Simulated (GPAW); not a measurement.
# MgV2O6 (C2/m): the O K absorption edge, part 2 of 4

How does the O K edge of MgV2O6 (C2/m) move when the bonds are compressed or stretched?

GPAW 26.7.0; X-ray absorption from dipole matrix elements to empty bands, plane-wave PAW LDA.

So far. Step 2 (The field without a hole): The mesh shows a gap of 2.59 eV, so the hole is first treated in a charged cell, without the excited electron.

## 4. Spectrum with FCH, O atom 4

The holes are 5.0 Å apart. In GPAW the data set carries the hole's charge, so charge=0 means a charged cell and charge=-1 a neutral one. The excited electron is left out and a uniform background balances the charge. After the field has converged, empty bands are computed with the density fixed and the dipole matrix elements are summed.

The absorber has 1 V at 1.67 Å (terminal, site symmetry m).

The input, xas.py:

```python
import numpy as np
from ase import Atoms
from ase.parallel import parprint, paropen
from gpaw import GPAW, PW, FermiDirac, Mixer, MixerDif, setup_paths
from gpaw.test import gen
setup_paths.insert(0, '.')
gen('O', name='fch1s', xcname='LDA', corehole=(1, 0, 1), write_xml=True)
from gpaw.mpi import world
world.barrier()

atoms = Atoms('V4Mg2O12',
    cell=[[4.6395, -1.751, 0],
     [2.14309574, 1.751, 6.25094607],
     [0, -7.004, 0]],
    scaled_positions=[[0.73332, 0.6564, 0.23077],
     [0.73332, 0.6564, 0.73077],
     [0.26668, 0.3436, 0.76923],
     [0.26668, 0.3436, 0.26923],
     [0, 0, 0],
     [0, 0, 0.5],
     [0.8099, 0.8867, 0.2692],
     [0.8099, 0.8867, 0.7692],
     [0.1901, 0.1133, 0.7308],
     [0.1901, 0.1133, 0.2308],
     [0.1792, 0.4348, 0.0639],
     [0.1792, 0.4348, 0.5639],
     [0.8208, 0.5652, 0.9361],
     [0.8208, 0.5652, 0.4361],
     [0.355, 0.7236, 0.34215],
     [0.355, 0.7236, 0.84215],
     [0.645, 0.2764, 0.65785],
     [0.645, 0.2764, 0.15785]],
    magmoms=[2.0, 2.0, 2.0, 2.0, 0.0, 0.0, 0.0, 0.0, 0.0, 0.0, 0.0, 0.0, 0.0, 0.0, 0.0, 0.0, 0.0, 0.0],
    pbc=True)
atoms.calc = calc = GPAW(legacy_gpaw=True, mode=PW(500, force_complex_dtype=True), xc='LDA', setups={6: 'fch1s'},
    kpts={'size': (3, 2, 2), 'gamma': True}, occupations=FermiDirac(0.02),
    charge=0, mixer=MixerDif(0.05, 8, 50), maxiter=150,
    convergence={'density': 0.0001, 'eigenstates': 1e-6}, txt='scf.txt')
energy = atoms.get_potential_energy() + calc.get_reference_energy()
ef = calc.get_fermi_level()
out = dict(energy=energy, fermi=ef, forces=atoms.get_forces().tolist(), magmoms=atoms.get_magnetic_moments().tolist())
parprint(f'all-electron energy {energy:.4f} eV, Fermi level {ef:.4f} eV')
ev = np.array([[calc.get_eigenvalues(k, s) for k in range(len(calc.get_ibz_k_points()))] for s in range(calc.get_number_of_spins())])
out['homo'], out['lumo'], out['counts'] = ev[ev < ef].max(), ev[ev > ef].min(), sorted(set((ev < ef).sum((0, 2)).tolist()))
out['filled'] = (ev[:, 0] < ef).sum(1).tolist()

from ase.units import Ha
from gpaw.xas import dipole_matrix_elements
nb = int(calc.get_number_of_electrons() / 2) + 144
top, nb = nb, nb + 8 + nb // 12
nscf = calc.fixed_density(kpts={'size': (4, 3, 3), 'gamma': True}, nbands=nb,
    convergence={'bands': top, 'eigenstates': 5e-3}, maxiter=60, txt='nscf.txt')
cell = atoms.cell.array
ops = [cell.T @ U.T @ np.linalg.inv(cell.T) for U in nscf.wfs.kd.symmetry.op_scc]
filled = [72, 72]  # bands filled in the ground state, by spin
E = np.arange(-6, 34, 0.1)
fwhm = np.interp(E, [4, 25], [0.9, 3.5])
Y, X, zero, highest = 0, 0, 1e9, 1e9
for spin in range(nscf.get_number_of_spins()):
    wfs = nscf.wfs
    mine = wfs.bd.get_slice()  # this rank's bands
    A = dipole_matrix_elements(wfs.setups[6])
    eps = np.zeros((wfs.kd.nibzkpts, nb))
    d = np.zeros((3, A.shape[1], wfs.kd.nibzkpts, nb), complex)
    for kpt in wfs.kpt_u:
        if kpt.s == spin and 6 in kpt.P_ani:
            eps[kpt.k, mine] = kpt.eps_n * Ha
            d[:, :, kpt.k, mine] = (kpt.weight * wfs.nspins / 2) ** 0.5 * np.inner(A, kpt.P_ani[6])
    world.sum(eps)
    world.sum(d)
    T = np.einsum('amkn,bmkn->abkn', d, d.conj()).real
    T = sum(np.einsum('ai,ijkn,bj->abkn', R, T, R) for R in ops) / len(ops)
    empty = np.ones_like(eps, bool) & (np.arange(nb) >= filled[spin])
    zero, highest = min(zero, eps[empty].min()), min(highest, eps[:, top - 1].min())
    lines = [(eps, T, empty)] if spin == 0 else lines + [(eps, T, empty)]
for eps, T, empty in lines:
    f = np.einsum('aakn->akn', T).reshape(3, -1)
    x = eps.ravel() - zero
    w = np.interp(x, E, fwhm) / 2.35482
    g = np.exp(-0.5 * ((E[:, None] - x) / w) ** 2) / (w * (2 * np.pi) ** 0.5)
    Y = Y + (f * empty.ravel()) @ g.T
    X = X + (f * ~empty.ravel()) @ g.T
out.update(E=E.round(2).tolist(), xas=Y.tolist(), xes=X.tolist(), zero=zero, valid=highest - zero, nk=len(eps), nb=nb)
for i in range(0, len(E), 10):
    parprint(f'{E[i]:7.2f}', *(f'{v:10.3e}' for v in Y[:, i]))
import json
with paropen('out.json', 'w') as f:
    json.dump(out, f)
```

Launch:

```console
$ OMP_NUM_THREADS=1 mpirun -n 4 gpaw python xas.py
```

Numbers of over 12 decimals in the logs are rounded to 6 here.

What it wrote:

```text
Input parameters:
  convergence: {density: 0.0001,
                eigenstates: 1e-06}
  kpts: {gamma: True,
         size: (3, 2, 2)}
  maxiter: 150
  mixer: {backend: pulay,
          beta: 0.05,
          method: difference,
          nmaxold: 8,
          weight: 50}
  mode: {ecut: 500.0,
         force_complex_dtype: True,
         name: pw}
  occupations: {fixmagmom: False,
                name: fermi-dirac,
                width: 0.02}
  setups: {6: fch1s}

Initialize ...

[... PAW data sets ...]

Reference energy: -137709.097466  # eV

Spin-polarized calculation.
Initial magnetic moment: 8.000000

[... convergence settings ...]
Symmetries present (total): 1
  [... symmetry matrices ...]

12 k-points: 3 x 2 x 2 Monkhorst-Pack grid + [0.000000,1/4,1/4]
8 k-points in the irreducible part of the Brillouin zone
       k-points in crystal coordinates                weights
   0:     0.00000000    0.00000000    0.00000000          1/12
   1:     0.00000000    0.00000000    0.50000000          1/12
   2:     0.00000000    0.50000000    0.00000000          1/12
   3:     0.00000000    0.50000000    0.50000000          1/12
   4:     0.33333333    0.00000000    0.00000000          2/12
   5:     0.33333333    0.00000000    0.50000000          2/12
   6:     0.33333333    0.50000000    0.00000000          2/12
   7:     0.33333333    0.50000000    0.50000000          2/12

Wave functions: Plane wave expansion
  Cutoff energy: 500.000 eV
  Number of coefficients (min, max): 5132, 5179
  Pulay-stress correction: 0.000000 eV/Ang^3 (de/decut=0.000000)
  Using FFTW library
  Wavefunction extrapolation:
    Improved wavefunction reuse through dual PAW basis

Occupation numbers: Fermi-Dirac:
  width: 0.0200  # eV

Eigensolver
   Davidson(niter=2)

Densities:
  Coarse grid: 27*36*40 grid
  Fine grid: 54*72*80 grid
  Total Charge: 1.000000

Density mixing:
  Method: difference
  Backend: pulay
  Linear mixing parameter: 0.05
  old densities: 8
  Width of damping distribution: 1.1
  Damping of long wavelength oscillations: 50

[... Hamiltonian set-up ...]
Number of atoms: 18
Number of atomic orbitals: 116
Number of bands in calculation: 96
Number of valence electrons: 144
Bands to converge: occupied

... initialized

Initializing position-dependent things.

Density initialized from atomic densities
Creating initial wave functions:
  96 bands from LCAO basis set

                         O
                   O
                O     OV
                O
               V    V O
              O    O
            MV      O
                 O
         MgO

Atomic positions and initial magnetic moments

Positions:
   0 V      4.808966   -1.751000    4.103121    ( 0.0000,  0.0000,  2.0000)
   1 V      4.808966   -5.253000    4.103121    ( 0.0000,  0.0000,  2.0000)
   2 V      1.973630   -5.253000    2.147825    ( 0.0000,  0.0000,  2.0000)
   3 V      1.973630   -1.751000    2.147825    ( 0.0000,  0.0000,  2.0000)
   4 Mg     0.000000    0.000000    0.000000    ( 0.0000,  0.0000,  0.0000)
   5 Mg     0.000000   -3.502000    0.000000    ( 0.0000,  0.0000,  0.0000)
   6 O      5.657814   -1.751000    5.542714    ( 0.0000,  0.0000,  0.0000)
[...]
15 O      3.197767   -5.253000    4.523185    ( 0.0000,  0.0000,  0.0000)
  16 O      3.584829   -5.253000    1.727761    ( 0.0000,  0.0000,  0.0000)
  17 O      3.584829   -1.751000    1.727761    ( 0.0000,  0.0000,  0.0000)

Unit cell:
           periodic     x           y           z      points  spacing
  1. axis:    yes    4.639500   -1.751000    0.000000    27     0.1625
  2. axis:    yes    2.143096    1.751000    6.250946    36     0.1736
  3. axis:    yes    0.000000   -7.004000    0.000000    40     0.1530

  Lengths:   4.958927   6.836168   7.004000
  Angles:  104.841008  69.322924  78.295874

Effective grid spacing dv^(1/3) = 0.1735

[...]
Converged after 22 iterations.

Dipole moment: (0.340631, 0.404743, 0.349229) |e|*Ang

Total magnetic moment: (0.000000, 0.000000, -0.000000)
Local magnetic moments:
   0 V  ( 0.000000,  0.000000,  0.043916)
   1 V  ( 0.000000,  0.000000,  0.000263)
   2 V  ( 0.000000,  0.000000,  0.000188)
   3 V  ( 0.000000,  0.000000,  0.000924)
   4 Mg ( 0.000000,  0.000000,  0.002193)
   5 Mg ( 0.000000,  0.000000,  0.002442)
   6 O  ( 0.000000,  0.000000, -0.165806)
   7 O  ( 0.000000,  0.000000,  0.000256)
   8 O  ( 0.000000,  0.000000,  0.000398)
   9 O  ( 0.000000,  0.000000,  0.001152)
  10 O  ( 0.000000,  0.000000,  0.000902)
  11 O  ( 0.000000,  0.000000,  0.000294)
  12 O  ( 0.000000,  0.000000,  0.003676)
  13 O  ( 0.000000,  0.000000,  0.003581)
  14 O  ( 0.000000,  0.000000,  0.005378)
  15 O  ( 0.000000,  0.000000,  0.000996)
  16 O  ( 0.000000,  0.000000,  0.000487)
  17 O  ( 0.000000,  0.000000,  0.001494)

Energy contributions relative to reference atoms: (reference = -137709.097466)

Kinetic:        +42.141856
Potential:      -87.651872
External:        +0.000000
XC:            -137.419224
Entropy (-ST):   -0.000000
Local:           -0.428328
SIC:             +0.000000
--------------------------
Free energy:   -183.357567
Extrapolated:  -183.357567

Spin contamination: 0.452479 electrons
Showing only first 2 kpts
                      Up                     Down
 Kpt  Band  Eigenvalues  Occupancy  Eigenvalues  Occupancy
  0    70      2.17110    1.00000      2.17199    1.00000
  0    71      2.61208    1.00000      2.61298    1.00000
  0    72      4.49334    0.00000      4.45235    0.00000
  0    73      4.78182    0.00000      4.73593    0.00000

  1    70      2.30802    1.00000      2.31158    1.00000
  1    71      2.43563    1.00000      2.43768    1.00000
  1    72      4.49772    0.00000      4.44377    0.00000
  1    73      4.80847    0.00000      4.75435    0.00000

Fermi level: 3.13641

Gap: 1.800 eV
Transition (v -> c):
  (s=1, k=0, n=71, [0.00, 0.00, 0.00]) -> (s=1, k=7, n=72, [0.33, 0.50, 0.50])
Direct/indirect transitions are different
Direct gap: 1.839 eV
Transition at: (s=1, k=0, n=71, [0.00, 0.00, 0.00])

Forces in eV/Ang:
  0 V    -3.70522    0.04390   -5.07869
  1 V    -0.46743   -0.01518    0.99835
  2 V     0.50616    0.26495   -1.03191
  3 V     0.23719   -0.27224   -1.00845
  4 Mg    0.56975    0.73151    0.40828
  5 Mg    0.21286   -0.73360    0.78412
  6 O     1.76861   -0.02295    2.99112
[...]
15 O     0.70118   -0.14187   -0.26512
 16 O    -0.73715    0.08014    0.16172
 17 O    -0.64754   -0.07761    0.37758
Scalar-relativistic atomic LDA calculation for O (Oxygen, Z=8)
Core hole in 1s state (1s occupation: 1.0)
300 radial gridpoints.
|------------------------------------------------|
|------------------------------------------------|
[... the atom generator's iteration count ...]

Energy contributions:
-------------------------
Kinetic:      +54.046737
XC:            -5.876031
Potential:   -102.458324
-------------------------
Total:        -54.287618

state      eigenvalue         ekin         rmax
-----------------------------------------------
1s^1.0 :   -21.731873    30.611423        0.127
2s^2.0 :    -1.594915     4.066245        0.801
2p^4.0 :    -1.067100     3.825706        0.682
-----------------------------------------------
(units: Bohr and Hartree)

Generating PAW setup
Kinetic energy of the core from tauc = 30.636371
Cutoffs:
rc(s)=1.300
rc(p)=1.130
rc(d)=1.170
rc(vbar)=1.300
rc(comp)=1.260
rc(nct)=1.300

Kinetic energy of the core states: 30.611423
Charge: 1.0
Core electrons: 1.0
Valence electrons: 6.0
Pseudo-core charge: 0.000198
Shape function alpha=6.299
Pseudo-electron charge 5.280306
state    eigenvalue         norm
--------------------------------
2s(2) :    -1.594915     1.065643
*s    :    -0.594915
2p(4) :    -1.067100     0.787205
*p    :    -0.067100
*d    :     0.000000
--------------------------------

Diagonalizing with gridspacing h=0.050

state   all-electron     PAW
-------------------------------
2s:      -1.594915    -1.596334
2p:      -1.067100    -1.073375
*d:                   -0.060686
*f:                   -0.013559
-------------------------------
all-electron energy -137892.4550 eV, Fermi level 3.1364 eV
  -6.00  2.571e-60  2.843e-58  2.139e-61
  -5.00  6.901e-44  7.670e-42  5.851e-45
  -4.00  2.029e-30  2.260e-28  1.761e-31
  -3.00  6.791e-20  7.302e-18  6.364e-21
  -2.00  3.426e-12  2.597e-10  4.588e-13
  -1.00  5.450e-07  1.021e-05  1.137e-07
  -0.00  2.104e-04  4.532e-04  5.605e-05
[...]
31.00  1.077e-04  6.078e-05  9.511e-05
  32.00  1.131e-04  6.385e-05  1.010e-04
  33.00  1.158e-04  7.347e-05  1.095e-04
```

Run time: 6.9 min. Hardware: 4 MPI ranks of Arm Neoverse V1, shared host; peak memory 0.85 GiB.

The O K spectrum, O atom 4, full core hole (charged cell) (energy from the lowest empty level; intensity scaled to a mean of 1 over the first 20 eV; polarised curves are means over the symmetry-equivalent atoms):

| E (eV) | isotropic | ε ∥ x | ε ∥ y | ε ∥ z |
| --- | --- | --- | --- | --- |
| -2.0 | 0.00 | 0.00 | 0.00 | 0.00 |
| -0.5 | 0.53 | 0.20 | 1.34 | 0.05 |
| 1.0 | 1.06 | 1.29 | 0.40 | 1.50 |
| 2.5 | 1.46 | 1.17 | 0.20 | 3.00 |
| 4.0 | 0.30 | 0.47 | 0.19 | 0.24 |
| 5.5 | 0.17 | 0.12 | 0.28 | 0.13 |
| 7.0 | 1.11 | 0.56 | 2.39 | 0.37 |
| 8.5 | 1.51 | 0.99 | 2.47 | 1.08 |
| 10.0 | 1.41 | 1.72 | 1.01 | 1.51 |
| 11.5 | 1.55 | 2.04 | 0.73 | 1.88 |
| 13.0 | 1.20 | 1.11 | 0.89 | 1.62 |
| 14.5 | 0.91 | 0.80 | 0.78 | 1.16 |
| 16.0 | 0.76 | 0.86 | 0.81 | 0.60 |
| 17.5 | 0.64 | 0.77 | 0.63 | 0.51 |
| 19.0 | 0.57 | 0.59 | 0.60 | 0.53 |
| 20.5 | 0.84 | 0.74 | 1.18 | 0.59 |
| 22.0 | 0.96 | 0.84 | 1.37 | 0.66 |
| 23.5 | 0.76 | 0.74 | 0.87 | 0.67 |
| 25.0 | 0.63 | 0.60 | 0.68 | 0.63 |
| 26.5 | 0.65 | 0.55 | 0.77 | 0.62 |
| 28.0 | 0.69 | 0.64 | 0.73 | 0.70 |
| 29.5 | 0.71 | 0.78 | 0.59 | 0.76 |
| 31.0 | 0.74 | 0.91 | 0.51 | 0.80 |

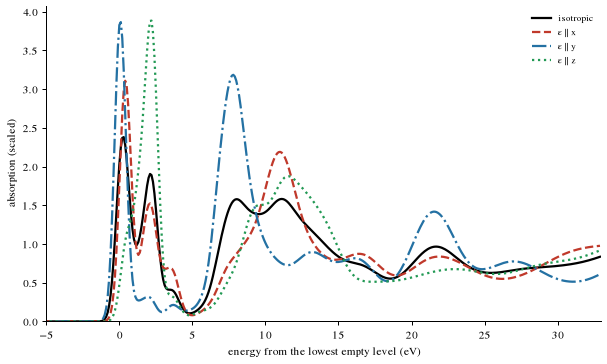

The O K edge, O atom 4, full core hole (charged cell): main maxima at 0.3, 2.1 and 11.1 eV.

Main maxima below 24 eV (height): 0.3 eV (2.38), 2.1 eV (1.90), 8.0 eV (1.58), 11.1 eV (1.58) and 21.7 eV (0.97). A K edge sees empty p states; the first features are O p mixed into the empty d states of the V neighbours, and the broad ones above probably into the cations' higher empty bands.

The hole costs E(hole) − E(ground) = 520.36 eV, and the lowest empty level of the hole cell on the spectrum's mesh lies at 4.40 eV, which puts the zero at 524.75 eV. The functional and the charged cell's background leave an error in such absolute values: in the free atom LDA prices this hole 4.1 eV below PBE (computed apart), and PBE is itself good to a few eV.

## 5. Supercell without a hole, the energy reference

The cell changes for the next run, so it gets a reference energy of its own.

The cell differs from the one that the last finished run ended in (a 4.959 → 4.858 Å, b 6.836 → 6.697 Å, c 7.004 → 6.861 Å).

The input, scf.py:

```python
import numpy as np
from ase import Atoms
from ase.parallel import parprint, paropen
from gpaw import GPAW, PW, FermiDirac, Mixer, MixerDif, setup_paths
from gpaw.test import gen
setup_paths.insert(0, '.')
gen('O', name='nch1s', xcname='LDA', corehole=(1, 0, 0), write_xml=True)
from gpaw.mpi import world
world.barrier()

atoms = Atoms('V4Mg2O12',
    cell=[[4.54478975, -1.71525528, 0],
     [2.09934682, 1.71525528, 6.12333994],
     [0, -6.86102111, 0]],
    scaled_positions=[[0.73332, 0.6564, 0.23077],
     [0.73332, 0.6564, 0.73077],
     [0.26668, 0.3436, 0.76923],
     [0.26668, 0.3436, 0.26923],
     [0, 0, 0],
     [0, 0, 0.5],
     [0.8099, 0.8867, 0.2692],
     [0.8099, 0.8867, 0.7692],
     [0.1901, 0.1133, 0.7308],
     [0.1901, 0.1133, 0.2308],
     [0.1792, 0.4348, 0.0639],
     [0.1792, 0.4348, 0.5639],
     [0.8208, 0.5652, 0.9361],
     [0.8208, 0.5652, 0.4361],
     [0.355, 0.7236, 0.34215],
     [0.355, 0.7236, 0.84215],
     [0.645, 0.2764, 0.65785],
     [0.645, 0.2764, 0.15785]],
    magmoms=[2.0, 2.0, 2.0, 2.0, 0.0, 0.0, 0.0, 0.0, 0.0, 0.0, 0.0, 0.0, 0.0, 0.0, 0.0, 0.0, 0.0, 0.0],
    pbc=True)
atoms.calc = calc = GPAW(legacy_gpaw=True, mode=PW(500, force_complex_dtype=True), xc='LDA', setups={6: 'nch1s'},
    kpts={'size': (3, 2, 2), 'gamma': True}, occupations=FermiDirac(0.02),
    charge=0, mixer=MixerDif(0.05, 8, 50), maxiter=150,
    convergence={'density': 0.0001, 'eigenstates': 1e-6}, txt='scf.txt')
energy = atoms.get_potential_energy() + calc.get_reference_energy()
ef = calc.get_fermi_level()
out = dict(energy=energy, fermi=ef, forces=atoms.get_forces().tolist(), magmoms=atoms.get_magnetic_moments().tolist())
parprint(f'all-electron energy {energy:.4f} eV, Fermi level {ef:.4f} eV')
ev = np.array([[calc.get_eigenvalues(k, s) for k in range(len(calc.get_ibz_k_points()))] for s in range(calc.get_number_of_spins())])
out['homo'], out['lumo'], out['counts'] = ev[ev < ef].max(), ev[ev > ef].min(), sorted(set((ev < ef).sum((0, 2)).tolist()))
out['filled'] = (ev[:, 0] < ef).sum(1).tolist()
import json
with paropen('out.json', 'w') as f:
    json.dump(out, f)
```

Launch:

```console
$ OMP_NUM_THREADS=1 mpirun -n 4 gpaw python scf.py
```

What it wrote:

```text
Input parameters:
  convergence: {density: 0.0001,
                eigenstates: 1e-06}
  kpts: {gamma: True,
         size: (3, 2, 2)}
  maxiter: 150
  mixer: {backend: pulay,
          beta: 0.05,
          method: difference,
          nmaxold: 8,
          weight: 50}
  mode: {ecut: 500.0,
         force_complex_dtype: True,
         name: pw}
  occupations: {fixmagmom: False,
                name: fermi-dirac,
[...]
2s(2) :    -0.872866     1.079797
*s    :     0.127134
2p(4) :    -0.337925     0.876472
*p    :     0.662075
*d    :     0.000000
--------------------------------

Diagonalizing with gridspacing h=0.050

state   all-electron     PAW
-------------------------------
2s:      -0.872866    -0.873954
2p:      -0.337925    -0.341740
*d:                    0.050276
*f:                    0.077289
-------------------------------
all-electron energy -138413.0742 eV, Fermi level 4.2136 eV
[key lines of the parts left out:]
Converged after 22 iterations.
Dipole moment: (0.000000, 0.000000, 0.000000) |e|*Ang
Free energy:   -153.310017
Fermi level: 4.21355
```

Run time: 1.7 min. Hardware: 4 MPI ranks; peak memory 0.46 GiB; 7 min of CPU time.

Reference energy: -138413.074 eV with the cores included.

(Continued in part 3 of 4.)

[Banner, clock and machine lines of the logs are left out without a mark of their own.]

[Logs are printed without paths, hosts, clocks, repeated set-up lines and the standing remarks that a program may print on its own settings, such as how far it seeks lower states.]

[Hosts, paths, dates, database ids (printed as entryN), source tags and the programs' standing remarks are cut or masked in the printed files.]

[Lists of maxima count a maximum above −3 eV only where it reaches 4 % of the highest in the window and stands out from its surroundings by 2 % of it (1.5 % where it reaches 55 %); shoulders and weaker maxima are passed over, and of the rest the first, up to two pre-edge ones and the few strongest are named.]
